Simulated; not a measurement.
**Field-gradient calculation, with input and output: Al2O3**

- system: Al2O3 (Pmn2₁, 10 atoms in the cell)
- method: DFT, PBE, plane waves, PAW, no spin polarisation

Some settings of this run were made unusual or wrong on purpose.

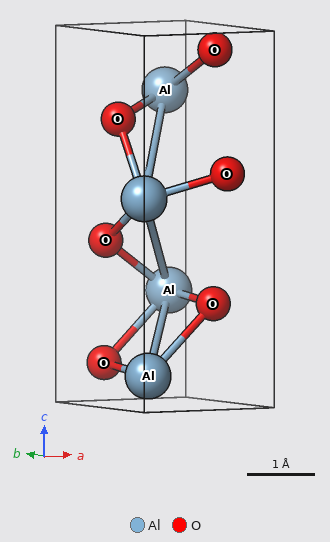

Fig. 1: The input geometry (ball-and-stick view of the cell of the calculation, seen at an oblique angle).

The input
```yaml
crystal:
  lattice:
    - [2.2316, 0.0, 0.0]
    - [0.0, 2.72072, 0.0]
    - [0.0, 0.0, 5.66096]
  atoms:
    - { symbol: Al, position: [0.743173761, 0.8589815833, 0.8232046871] }
    - { symbol: Al, position: [0.7431297371, 0.8144002448, 0.2928108783] }
    - { symbol: Al, position: [0.2431738728, 0.3589852018, 0.5544747868] }
    - { symbol: Al, position: [0.2431293817, 0.3144074248, 0.0848504159] }
    - { symbol: O, position: [0.2431348652, 0.792450635, 0.4322075959] }
    - { symbol: O, position: [0.2430905488, 0.8114149403, 0.1068690669] }
    - { symbol: O, position: [0.7431743523, 0.1510764189, 0.6198955921] }
    - { symbol: O, position: [0.2431697025, 0.6510957636, 0.7577627617] }
    - { symbol: O, position: [0.7431316019, 0.2924769083, 0.945446643] }
    - { symbol: O, position: [-0.2569078233, 0.311410879, 0.2707775723] }
kpoints:
  mp_grid: { grid: [11, 9, 5] }
scf:
  occupations: { method: fermi_dirac, width: 0.02 }
  max_iter: 60
hamiltonian:
  xc: pbe
  pseudopotentials: { kind: paw }
output:
  forces: true
  stress: true
  populations: true
  efg:
    quadrupole_moments_barn: { Al: 0.1466, O: -0.02558 }
    contact_densities: true
```

Machine: 4 threads of Arm Neoverse V2, 24 GiB of memory available, shared host.

Launch command:
```bash
dft run input.yaml --threads 4 --pin off --max-ram 8192MiB --backend cpu --events-out ev --progress --plain --runs-dir out
```

The program's output
```
Warning: at least one further symmetry operation maps every atom of the structure, as the run holds it, onto an atom to within 2.71e-5 (fractional), and is not used: no operation is sought that the atoms, as the run holds them, miss by more than 2.00e-5, twice crystal.symmetry.tolerance (1.0e-5). The run uses 1 unitary operations. The run imposes no operation that its atoms and lattice do not hold. Figures that only the operations left out would make equal are not made equal, and some can differ by far more than the structure misses those operations by: interpolated phonon frequencies and what the tetrahedron methods give by atom among them (crystal.symmetry.tolerance lists what is known). If the more symmetric structure is meant (of a frozen-density pass: in the run whose state it reads), write the positions to more decimals or symmetrise them. If the atoms are displaced on purpose, the operation is rightly left out
Engine: dft, aarch64-unknown-linux-gnu
Pseudopotentials: kind: paw
Pseudopotential: Al, paw, valence charge 3, recommended cutoff 420 eV (normal), Al.paw
Pseudopotential: O, paw, valence charge 6, recommended cutoff 420 eV (normal), O.paw
Functional definition: PBE
  parameter kappa = 0.804
  parameter beta = 0.06672455060314922
  exchange = pbe_x(kappa = kappa, mu = beta*pi^2/3)
  correlation = pbe_c(beta = beta)
Crystal: 10 atoms, lattice volume = 34.371 Å³
Basis set: ecut = 420 eV, 665 PW (Γ), exchange–correlation on 30×40×80 points (8 copies of the dense FFT grid, shifted against one another)
Bands: 34, of which v1, the nominal top of the filled ones, is band 24 counted from 1 (23 counted from 0)
Symmetry: 1 space group operations
Space group: P1 (ITA 1), of the structure as read, at distance tolerance 3.3e-5 Å
k-points: 248 of 495 (time reversal used)
Non-local potential: Al, projectors of the file, l = 0: 2, l = 1: 2, l = 2: 1
Non-local potential: O, projectors of the file, l = 0: 2, l = 1: 2, l = 2: 1
PAW form: soft (Blöchl's): semilocal exchange-correlation on the pseudo side does not see the compensation charge
PAW one-centre angular grid: Al, 110 points (default); XC on 64 Gauss nodes
PAW one-centre angular grid: O, 110 points (default); XC on 64 Gauss nodes
Initial density: superposition of atomic densities (neutral atoms: chi_scale 0, normalization atom), corrected by the library's trained network
Initial wavefunctions: pseudopotential atomic-orbital guess
Functional: x = pbe(κ = 0.804, μ = 0.2195149727645171), c = pbe(β = 0.06672455060314922)
SCF iter   1: F=—  HF=-5461.321670 eV  |F-HF|=—  |Δ(HF+E_count)|=         —  Δρ=1.54e-1  dr2=6.85e0  ethr=1.77e-3  ⟨swp⟩=14.5  Hψ=79337  notcnv=0  defer=83
preconditioner: auto → none  [insulator: Δε(μ)=6.364 eV  Ē_g=27.630 eV  σ=0.020 eV  W_gap=1.00  n_scr=12 (ndim 8)  ℏωp=43.9 eV  f_vac=0.033  D(μ)=0.00/eV (n_scr^D=0)  ε∞_Penn≈3.5]
SCF iter   2: F=—  HF=-5459.252010 eV  |F-HF|=—  |Δ(HF+E_count)|=    2.07e0  Δρ=5.76e-2  dr2=8.52e-1  ethr=1.77e-3  ⟨swp⟩=6.6  Hψ=28254  notcnv=0  defer=1020
SCF iter   3: F=—  HF=-5459.043503 eV  |F-HF|=—  |Δ(HF+E_count)|=   2.09e-1  Δρ=2.57e-2  dr2=9.21e-2  ethr=1.77e-3  ⟨swp⟩=5.7  Hψ=19256  notcnv=0  defer=1078
SCF iter   4: F=—  HF=-5459.046366 eV  |F-HF|=—  |Δ(HF+E_count)|=   2.86e-3  Δρ=7.84e-3  dr2=8.84e-3  ethr=1.92e-4  ⟨swp⟩=4.4  Hψ=20594  notcnv=0  defer=1061
SCF iter   5: F=—  HF=-5459.046075 eV  |F-HF|=—  |Δ(HF+E_count)|=   2.90e-4  Δρ=1.32e-3  dr2=1.67e-4  ethr=1.84e-5  ⟨swp⟩=4.1  Hψ=19621  notcnv=0  defer=1056
SCF iter   6: F=—  HF=-5459.046127 eV  |F-HF|=—  |Δ(HF+E_count)|=   5.17e-5  Δρ=3.14e-4  dr2=1.75e-5  ethr=3.48e-7  ⟨swp⟩=4.1  Hψ=19553  notcnv=0  defer=1052
SCF iter   7: F=—  HF=-5459.046375 eV  |F-HF|=—  |Δ(HF+E_count)|=   2.48e-4  Δρ=7.99e-5  dr2=7.93e-7  ethr=3.64e-8  ⟨swp⟩=3.1  Hψ=17071  notcnv=0  defer=1050
SCF iter   8: F=-5459.046375 eV  HF=-5459.046375 eV  |F-HF|=1.48e-9  |Δ(HF+E_count)|=   3.95e-8  Δρ=2.05e-5  dr2=3.47e-8  ethr=2.08e-10  ⟨swp⟩=26.6  Hψ=84037  notcnv=0
WARN: output.efg: the gradients lack the answer of the cores, whose response has no value at site 1 (Al): the response of its frozen core to the field outside its sphere is undefined for the electron filling at this atom
SCF 1 converged in 8 iterations: F = -5459.046375 eV  dr2 = 3.47e-8
  greatest PAW one-centre occupation: 1.868 electrons in one spin orbital (limit 2), on the Al atom at site 3 (counted from 0), in its partial waves of l = 2
SCF converged after 8 iterations
Free energy (F): -5459.046375 eV
Harris-Foulkes:  -5459.046375 eV  (|F-HF|=1.48e-9)
Internal energy: -5459.046375 eV  (E = F + TS)
E sigma→0 (E₀):  -5459.046375 eV
Fermi energy:    32.609183 eV
--- Per-component energies (eV) ---
  E_band       = 780.261461
  E_kinetic    = 1500.132724
  E_local      = -1061.739122  (includes V_loc(G=0)·N_el)
  E_nonlocal   = 420.811841
  E_hartree    = 496.874486
  E_xc         = -674.600736
  E_vxc        = -773.914586  (∫ρ·V_xc dr)
  E_paw        = -2887.347076  (= ΣΔE_a)
  E_vpaw       = -298.795788  (= ΣTr[D̂ρ^β])
  E_aug_tail   = 0.018647  (compensation charges beyond the density's cutoff)
  E_ewald      = -3253.197139
  E_smearing   = -0.000000  (= −TS)
  E_closure    = -0.000000  (closes the sum)
  Σ components = -5459.046375   (vs F -5459.046375, Δ=0.00e0)
--- Forces (eV/Å), atoms counted from 1 ---
  atom   1  Al    -0.00128997    -0.06374797    15.05408130
  atom   2  Al     0.00012677    -0.01994006    -5.99346069
  atom   3  Al     0.00133267    -0.06480687   -15.05681893
  atom   4  Al    -0.00067152    -0.02429773     5.99161450
  atom   5  O     -0.00285369     8.83404257     9.34247202
  atom   6  O      0.00319427     1.11880901    -5.92316541
  atom   7  O     -0.00194260    -9.86706292     4.20763691
  atom   8  O      0.00102213    -9.86215515    -4.20781812
  atom   9  O     -0.00191882     8.83372824    -9.34130714
  atom  10  O      0.00305276     1.11543126     5.92677755
  max |Σ_I F_I| component: 5.20e-5 eV/Å
--- Stress (GPa, compression-positive) ---
     1473.064220      -0.039896      -0.010156
       -0.039896    1461.846028       0.014342
       -0.010157       0.014343    1197.422213
  P = ⅓ Tr σ = 1377.4442 GPa (13774.442 kbar)
--- PAW observables at the nuclei: V_zz in 10²¹ V/m², potentials from the cell's mean, atoms counted from 1 ---
  atom   1  Al V_zz =    +8.137930   η = 0.3066   by run symmetry: allowed   C_q = +28.8471 MHz
            electrostatic potential = -1260.136579 V   contact ρ = none
  atom   2  Al V_zz =    +4.889700   η = 0.7099   by run symmetry: allowed   C_q = +17.3329 MHz
            electrostatic potential = -1258.798184 V   contact ρ = none
  atom   3  Al V_zz =    +8.137312   η = 0.3068   by run symmetry: allowed   C_q = +28.8449 MHz
            electrostatic potential = -1260.137643 V   contact ρ = none
  atom   4  Al V_zz =    +4.888847   η = 0.7102   by run symmetry: allowed   C_q = +17.3299 MHz
            electrostatic potential = -1258.798078 V   contact ρ = none
  atom   5  O  V_zz =    -5.379437   η = 0.7285   by run symmetry: allowed   C_q = +3.3273 MHz
            electrostatic potential = -649.316750 V   contact ρ = 2156.025089 e/Å³
  atom   6  O  V_zz =    +4.769864   η = 0.8443   by run symmetry: allowed   C_q = -2.9503 MHz
            electrostatic potential = -646.948857 V   contact ρ = 2154.947459 e/Å³
  atom   7  O  V_zz =    +5.390813   η = 0.2040   by run symmetry: allowed   C_q = -3.3343 MHz
            electrostatic potential = -651.592706 V   contact ρ = 2157.240937 e/Å³
  atom   8  O  V_zz =    +5.390040   η = 0.2035   by run symmetry: allowed   C_q = -3.3339 MHz
            electrostatic potential = -651.592436 V   contact ρ = 2157.241056 e/Å³
  atom   9  O  V_zz =    -5.380077   η = 0.7281   by run symmetry: allowed   C_q = +3.3277 MHz
            electrostatic potential = -649.315935 V   contact ρ = 2156.024671 e/Å³
  atom  10  O  V_zz =    +4.769091   η = 0.8438   by run symmetry: allowed   C_q = -2.9498 MHz
            electrostatic potential = -646.949583 V   contact ρ = 2154.947609 e/Å³
--- Band table (eV; the first three rows and the last of 248) ---
  k-point 0: bands = ["-3.6912", "0.6970", "0.9427", "5.2262", "7.9316", "9.3492", "13.1950", "14.5434", "15.5437", "16.5779", "17.8203", "18.7281", "19.9036", "20.3639", "20.6870", "20.9222", "22.4754", "23.2937", "23.5138", "24.0506", "24.2889", "25.6723", "28.0494", "28.9983", "36.4096", "38.6222", "40.4912", "41.4465", "42.1445", "43.7573", "44.6798", "47.5243", "48.8005", "49.2065"]
  k-point 1: bands = ["-3.6233", "-0.2576", "2.1549", "5.1823", "7.2958", "9.4608", "13.1523", "14.8556", "15.8065", "16.7849", "17.8447", "18.9170", "19.4595", "19.5716", "20.8438", "21.1955", "22.6687", "23.0994", "23.4200", "24.0533", "24.5434", "25.6580", "28.0594", "28.7483", "36.5757", "38.2671", "41.0883", "41.4904", "42.3101", "43.6996", "45.0806", "47.6032", "48.5266", "49.1731"]
  k-point 2: bands = ["-3.4959", "-0.9008", "3.5614", "4.8526", "6.3231", "9.5155", "13.0769", "15.7289", "15.8576", "17.2010", "17.8888", "18.2546", "19.2898", "19.9040", "20.4643", "21.5834", "21.8320", "22.3679", "23.9048", "24.6906", "24.7986", "25.6295", "27.9549", "28.3178", "37.0058", "37.6277", "41.4570", "41.7216", "43.4148", "43.6128", "45.8292", "46.7124", "47.7096", "48.9178"]
  k-point 247: bands = ["0.8041", "2.2374", "3.7056", "4.6883", "6.2822", "6.9197", "13.2126", "13.9365", "14.8985", "15.8673", "17.0075", "18.0751", "18.4863", "19.4223", "19.6237", "20.2938", "20.9673", "21.4370", "22.6673", "23.2551", "24.6283", "25.1716", "26.0655", "26.4472", "36.9090", "37.6116", "39.9750", "40.8840", "41.5368", "41.8730", "45.9648", "46.3581", "48.7838", "49.5343"]
--- Löwdin populations: 10 sites ---
  site symbol       q [e]
     0     Al      1.2902
     1     Al      1.3116
     2     Al      1.2902
     3     Al      1.3116
     4      O      7.0009
     5      O      6.9516
     6      O      7.0257
     7      O      7.0257
     8      O      7.0009
     9      O      6.9516
  spilling = 0.017495 (of n_electrons = 48.000000)
```

File populations.tsv
```
# site	symbol	l	j	q
# orbitals = lowdin
# n_electrons = 48.000000
# spilling = 0.017495
0	Al	0_3S	-	0.249569
0	Al	1_3P	-	1.040661
1	Al	0_3S	-	0.244159
1	Al	1_3P	-	1.067470
2	Al	0_3S	-	0.249576
2	Al	1_3P	-	1.040650
3	Al	0_3S	-	0.244157
3	Al	1_3P	-	1.067470
4	O	0_2S	-	1.506165
4	O	1_2P	-	5.494784
5	O	0_2S	-	1.481270
5	O	1_2P	-	5.470336
6	O	0_2S	-	1.530774
6	O	1_2P	-	5.494916
7	O	0_2S	-	1.530770
7	O	1_2P	-	5.494919
8	O	0_2S	-	1.506160
8	O	1_2P	-	5.494788
9	O	0_2S	-	1.481273
9	O	1_2P	-	5.470357
```

What the run reported

```tsv
quantity	value
outcome	converged
space group (tolerance 0.01 Å)	Pmn2₁ (31)
electrons treated	48
free energy	−5459.0464 eV
Fermi energy	32.609 eV
gap on the k-point mesh	7.24 eV
pressure	1377.44 GPa
field gradient V_zz (10²¹ V/m²)	Al 8.14, Al 4.89, Al 8.14, Al 4.89, O −5.38, O 4.77, O 5.39, O 5.39 (the first 8 of 10 sites)
largest force (length of the vector)	15.057 eV/Å
wall time	13 s (CPU time 52 s)
peak memory	0.53 GiB
```

Diagnosis

A setting was made wrong on purpose: a lattice far too small (`crystal.lattice`). The atoms are squeezed together and the pressure is enormous. The program still converged, but the numbers can't be taken as results for the intended system. The source structure is a doubtful database entry.
